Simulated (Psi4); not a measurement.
# H2S (hydrogen sulfide): TPSS/aug-cc-pVTZ

Aim: the vertical singlet–triplet gap of H2S (hydrogen sulfide) at TPSS/aug-cc-pVTZ, from 2 runs. 

The results are computed with Psi4 1.11.

**What was measured.**

NIST CCCBDB quotes, for the gas: dipole moment 0.97 D.

The runs below are set against these values where they give the same quantity.

**1. The structure to begin with**

The species is H2S (3 atoms), meant as a singlet with charge 0. As SMILES, `S`. The shape is that of a PBE0-D4/def2-TZVP optimisation.

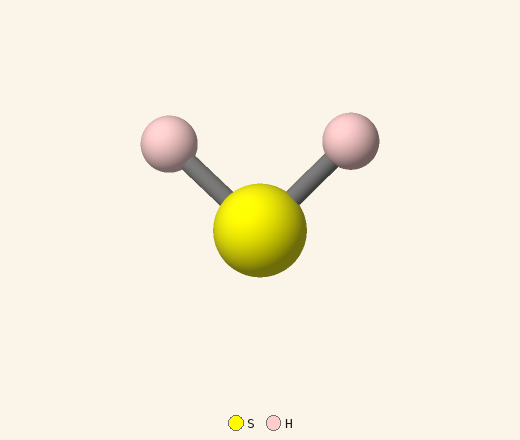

The structure, seen from a chosen angle (sulfur yellow, hydrogen pink).

**2. Energy and gradient at TPSS/aug-cc-pVTZ**

job.json reads:

```json
{
 "schema_name": "qcschema_input",
 "schema_version": 1,
 "molecule": {
  "schema_name": "qcschema_molecule",
  "schema_version": 2,
  "symbols": ["S", "H", "H"],
  "geometry": [0.93635929, -0.53025715, 0.4609042, 0.18500419, 1.88537975, 0.30689152, -1.12136348, -1.3551226, -0.76779572],
  "molecular_charge": 0,
  "molecular_multiplicity": 1,
  "fix_symmetry": "c1"
 },
 "driver": "gradient",
 "model": {
  "method": "tpss",
  "basis": "aug-cc-pVTZ"
 },
 "keywords": {
  "puream": true,
  "e_convergence": 1e-09,
  "d_convergence": 1e-08,
  "scf_type": "pk",
  "dft_radial_points": 99,
  "dft_spherical_points": 590,
  "scf_properties": ["DIPOLE", "MAYER_INDICES", "WIBERG_LOWDIN_INDICES"]
 }
}
```

On the command line:

```
$ psi4 --qcschema job.json -n 1 --memory 1600MB
```

stdout:

```text
[...]
  Running in c1 symmetry.
[...]
  Nuclear repulsion =   12.899079527231992
[...]
  Multiplicity = 1
[...]
  Nalpha       = 9
  Nbeta        = 9
[...]
    Number of basis functions: 96
[...]
   @RKS iter   1:  -399.37080251447316   -1.21825e-01   3.92359e-03 DIIS/ADIIS
[...]
   @RKS iter   9:  -399.43556896467607    5.11591e-13   9.65015e-09 DIIS
[...]
    Orbital Energies [Eh]
    ---------------------
    Doubly Occupied:
       1A    -88.395175     2A     -7.753614     3A     -5.735331
       4A     -5.731762     5A     -5.724552     6A     -0.693138
       7A     -0.413579     8A     -0.338639     9A     -0.235087
[...]
  @RKS Final Energy:  -399.43556896467607
   => Energetics <=
    Nuclear Repulsion Energy =             12.8990795272319918
    One-Electron Energy =                -576.6464375067491801
    Two-Electron Energy =                 190.7245984947535931
    DFT Exchange-Correlation Energy =     -26.4128094799124185
    Empirical Dispersion Energy =           0.0000000000000000
    VV10 Nonlocal Energy =                  0.0000000000000000
    Total Energy =                       -399.4355689646760652
[...]
 Multipole Moments:
 ------------------------------------------------------------------------------------
     Multipole            Electronic (a.u.)      Nuclear  (a.u.)        Total (a.u.)
 ------------------------------------------------------------------------------------
 L = 1.  Multiply by 2.5417464519 to convert [e a0] to [Debye]
 Dipole X            :          1.1076392           -1.4581145           -0.3504753
 Dipole Y            :         -0.5659395            0.7450325            0.1790929
 Dipole Z            :          0.0000000            0.0000000            0.0000000
 Magnitude           :                                                    0.3935826
[...]
  -Total Gradient:
     Atom            X                  Y                   Z
    ------   -----------------  -----------------  -----------------
       1       -0.003914420836     0.002034054620     0.000000000000
       2        0.000901224967    -0.003115442625     0.000000000000
       3        0.003013305256     0.001081342461    -0.000000000000
[...]
```

The result, in JSON:

```text
{
 "driver": "gradient",
 "model": {
  "method": "tpss",
  "basis": "aug-cc-pVTZ"
 },
 "success": true,
 "return_result": [-0.003914420836355792, 0.002034054620063591, 7.551029452456444e-14, 0.0009012249666770708, -0.003115442624867737, 5.575885373018511e-16, 0.0030133052555417483, 0.0010813424610339045, -6.781979602669941e-16],
 "properties": {
  "calcinfo_nbasis": 96,
  "calcinfo_nmo": 96,
  "calcinfo_nalpha": 9,
  "calcinfo_nbeta": 9,
  "calcinfo_natom": 3,
  "nuclear_repulsion_energy": 12.899079527231992,
  "return_energy": -399.43556896467607,
  "return_gradient": [-0.003914420836355792, 0.002034054620063591, 7.551029452456444e-14, 0.0009012249666770708, -0.003115442624867737, 5.575885373018511e-16, 0.0030133052555417483, 0.0010813424610339045, -6.781979602669941e-16],
  "scf_one_electron_energy": -576.6464375067492,
  "scf_two_electron_energy": 190.7245984947536,
  "scf_xc_energy": -26.41280947991242,
  "scf_dipole_moment": [-0.350475348527866, 0.17909293516992597, 5.102878438088606e-15],
  "scf_total_energy": -399.43556896467607,
  "scf_total_gradient": [-0.003914420836355792, 0.002034054620063591, 7.551029452456444e-14, 0.0009012249666770708, -0.003115442624867737, 5.575885373018511e-16, 0.0030133052555417483, 0.0010813424610339045, -6.781979602669941e-16],
  "scf_iterations": 9
 }
}
```

Wall time 31 s (1 thread of Intel Xeon 6975P-C (Granite Rapids), shared host); peak memory 0.97 GiB.

**3. The triplet**

h2s.dat reads:

```
memory 1600 MB

molecule {
  0 3
  S      0.495500    -0.280600     0.243900
  H      0.097900     0.997700     0.162400
  H     -0.593400    -0.717100    -0.406300
  symmetry c1
  no_reorient
  no_com
}

set {
  basis                aug-cc-pVTZ
  reference            uks
  puream               true
  e_convergence        1e-09
  d_convergence        1e-08
  scf_type             pk
  dft_radial_points    99
  dft_spherical_points 590
  maxiter              100
}

E, wfn = gradient("tpss", return_wfn=True)
oeprop(wfn, "DIPOLE", "WIBERG_LOWDIN_INDICES", "LOWDIN_CHARGES", title="TPSS")
print_variables()
```

On the command line:

```
$ psi4 -i h2s.dat -o h2s.out -n 1
```

h2s.out:

```text
[...]
  Running in c1 symmetry.
[...]
  Nuclear repulsion =   12.899079478906824
[...]
  Multiplicity = 3
[...]
  Nalpha       = 10
  Nbeta        = 8
[...]
    Number of basis functions: 96
[...]
   @UKS iter   1:  -399.19782679287653    5.11509e-02   2.90534e-03 ADIIS/DIIS
[...]
   @UKS iter  20:  -399.23369105360831   -2.26692e-10   5.89349e-09 DIIS
[...]
   @S^2 Observed:                2.006912718E+00
[...]
    Orbital Energies [Eh]
    ---------------------
    Alpha Occupied:
       1A    -88.473506     2A     -7.824945     3A     -5.812655
       4A     -5.799599     5A     -5.798734     6A     -0.755659
       7A     -0.447909     8A     -0.382505     9A     -0.333959
      10A     -0.058722
    Alpha Virtual:
      11A     -0.051100    12A      0.005471    13A      0.023741
      14A      0.028094    15A      0.030479    16A      0.068922
      17A      0.079736    18A      0.094720    19A      0.096570
      20A      0.100949    21A      0.184701    22A      0.213708
      23A      0.245431    24A      0.249778    25A      0.252381
[...]
  @UKS Final Energy:  -399.23369105360831
   => Energetics <=
    Nuclear Repulsion Energy =             12.8990794789068239
    One-Electron Energy =                -575.4585362087140084
    Two-Electron Energy =                 189.7369729523188084
    DFT Exchange-Correlation Energy =     -26.4112072761199883
    Empirical Dispersion Energy =           0.0000000000000000
    VV10 Nonlocal Energy =                  0.0000000000000000
    Total Energy =                       -399.2336910536083110
[...]
  -Total Gradient:
     Atom            X                  Y                   Z
    ------   -----------------  -----------------  -----------------
       1       -0.092674838728     0.046397845523    -0.046277095704
       2        0.034065532411    -0.047096377066     0.013752671207
       3        0.058607680833     0.000699581842     0.032523638460
[...]
 Multipole Moments:
 ------------------------------------------------------------------------------------
     Multipole            Electronic (a.u.)      Nuclear  (a.u.)        Total (a.u.)
 ------------------------------------------------------------------------------------
 L = 1.  Multiply by 2.5417464519 to convert [e a0] to [Debye]
 Dipole X            :        -14.0613856           14.0453894           -0.0159962
 Dipole Y            :          8.0199656           -7.9538573            0.0661084
 Dipole Z            :         -6.9152499            6.9135630           -0.0016869
 Magnitude           :                                                    0.0680370
[...]
```

Run time: 62 s. Hardware: 1 thread of Intel Xeon 6975P-C (Granite Rapids), shared host; peak memory 0.96 GiB.

**4. Results**

At TPSS/aug-cc-pVTZ:

```
                                        quantity          value
                           singlet: total energy  -399.43557 Eh
                          singlet: dipole moment         1.00 D
                            singlet: HOMO energy       -6.40 eV
                            singlet: LUMO energy       -0.69 eV
                          singlet: HOMO–LUMO gap        5.70 eV
               singlet: largest force on an atom     0.227 eV/Å
                           triplet: total energy  -399.23369 Eh
                          triplet: dipole moment         0.17 D
     triplet: HOMO energy (highest over α and β)       -1.60 eV
                                   triplet: ⟨S²⟩          2.007
               triplet: largest force on an atom     5.837 eV/Å
vertical energy of the triplet above the singlet       5.493 eV
```

In words: At this shape the triplet lies 5.49 eV (127 kcal/mol) above the singlet. At TPSS/aug-cc-pVTZ: The measured dipole moment is 0.97 D (NIST CCCBDB); the computed value is 0.03 D (3 %) too high.
